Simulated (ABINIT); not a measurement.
# The band structure of LiBr

LiBr (space group Fm3̄m, No. 225), a = 5.501 Å. These bands were computed with PBE in ABINIT (a plane-wave cutoff of 898 eV). Dots are the computed points. Zero is the top of the valence band.

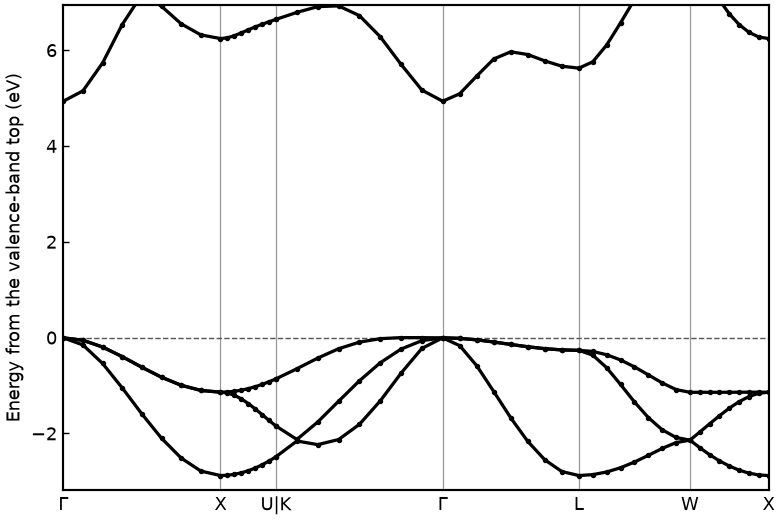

Along this path the valence-band top lies between Γ and K (about 25 % of the way from Γ) and the conduction-band bottom at Γ. The gap is 4.93 eV, only 5 meV less than the smallest vertical one. The top valence bands (3 of them) reach down to −2.9 eV. PBE as a rule gives too small a gap, so the measured one is probably larger. Spin–orbit coupling isn't included.

```
point  highest filled (eV)  lowest empty (eV)  difference (eV)
    Γ                 0.00               4.93             4.94
    X                −1.14               6.24             7.38
    U                −0.86               6.64             7.50
    K                −0.86               6.64             7.50
    L                −0.27               5.62             5.89
    W                −1.14               8.01             9.15
```

Some of these levels lie outside the frame of the plot.

Measured cost of this study's runs, whether or not they are used above (ABINIT, PBE, LiBr, 2 atoms, cutoff 33 Ha), all on 8 MPI ranks of Arm Neoverse N1, shared host:

| run | k-mesh | wall time |
| --- | --- | --- |
| SCF | 6×6×6 | 6.3 s |
| bands | – | 7.9 s |

Each time is that of one step. Some steps read the files of earlier runs, which need not all be listed here.
